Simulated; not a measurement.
# Phonons of AlAs

AlAs, cubic, space group F4̄3m (No. 216), a = 5.629 Å. Frequencies computed with LDA from force constants that density-functional perturbation theory gave on 4 × 4 × 4 wavevectors (a plane-wave cutoff of 420 eV and 12 × 12 × 12 k-points), at the computed lattice constants. Acoustic and optical branches have colours of their own. The density of states beside it is slightly smoothed.

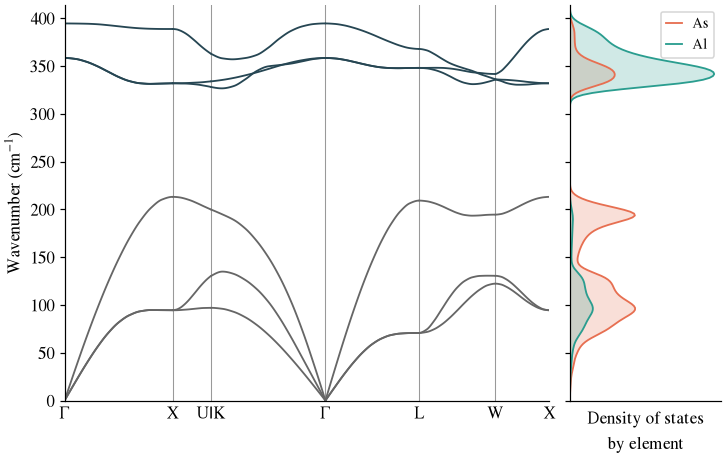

The primitive cell holds two atoms, which makes six branches: three acoustic ones and three optical ones. On the lines shown the spectrum ends at 394 cm⁻¹, at Γ. Between 213 and 327 cm⁻¹ there are no modes; this gap parts the acoustic from the optical branches. Under the gap As carries about 80 % of the kinetic energy, over it Al carries about 80 %. The slopes of the acoustic branches next to Γ give speeds of sound towards X of 3.3 km/s for the two transverse waves and 5.6 km/s for the longitudinal one. Along Γ–X, for example, the two lowest branches coincide: they are the transverse acoustic pair, which reaches 94.5 cm⁻¹ at X. The zero-point energy comes to 44.0 meV per atom. Close to Γ the long-range electric field of the longitudinal optical vibrations matters: towards X the highest mode starts at 394 cm⁻¹, while without that field no zone-centre mode would lie above 358 cm⁻¹.

```
point             frequencies (cm⁻¹)
    Γ        0.0 (3×), 358 (2×), 394
    X  94.5 (2×), 213, 332 (2×), 389
 U, K  97.0, 130, 200, 328, 334, 363
    L  70.7 (2×), 209, 348 (2×), 368
    W   122, 130, 194, 336, 336, 342
```

The run (DFPT phonons, LDA, AlAs, 2 atoms, k-mesh 12×12×12, cutoff 420 eV, q-mesh 4×4×4) took 2.9 min on 4 threads of Arm Neoverse V2, shared host.
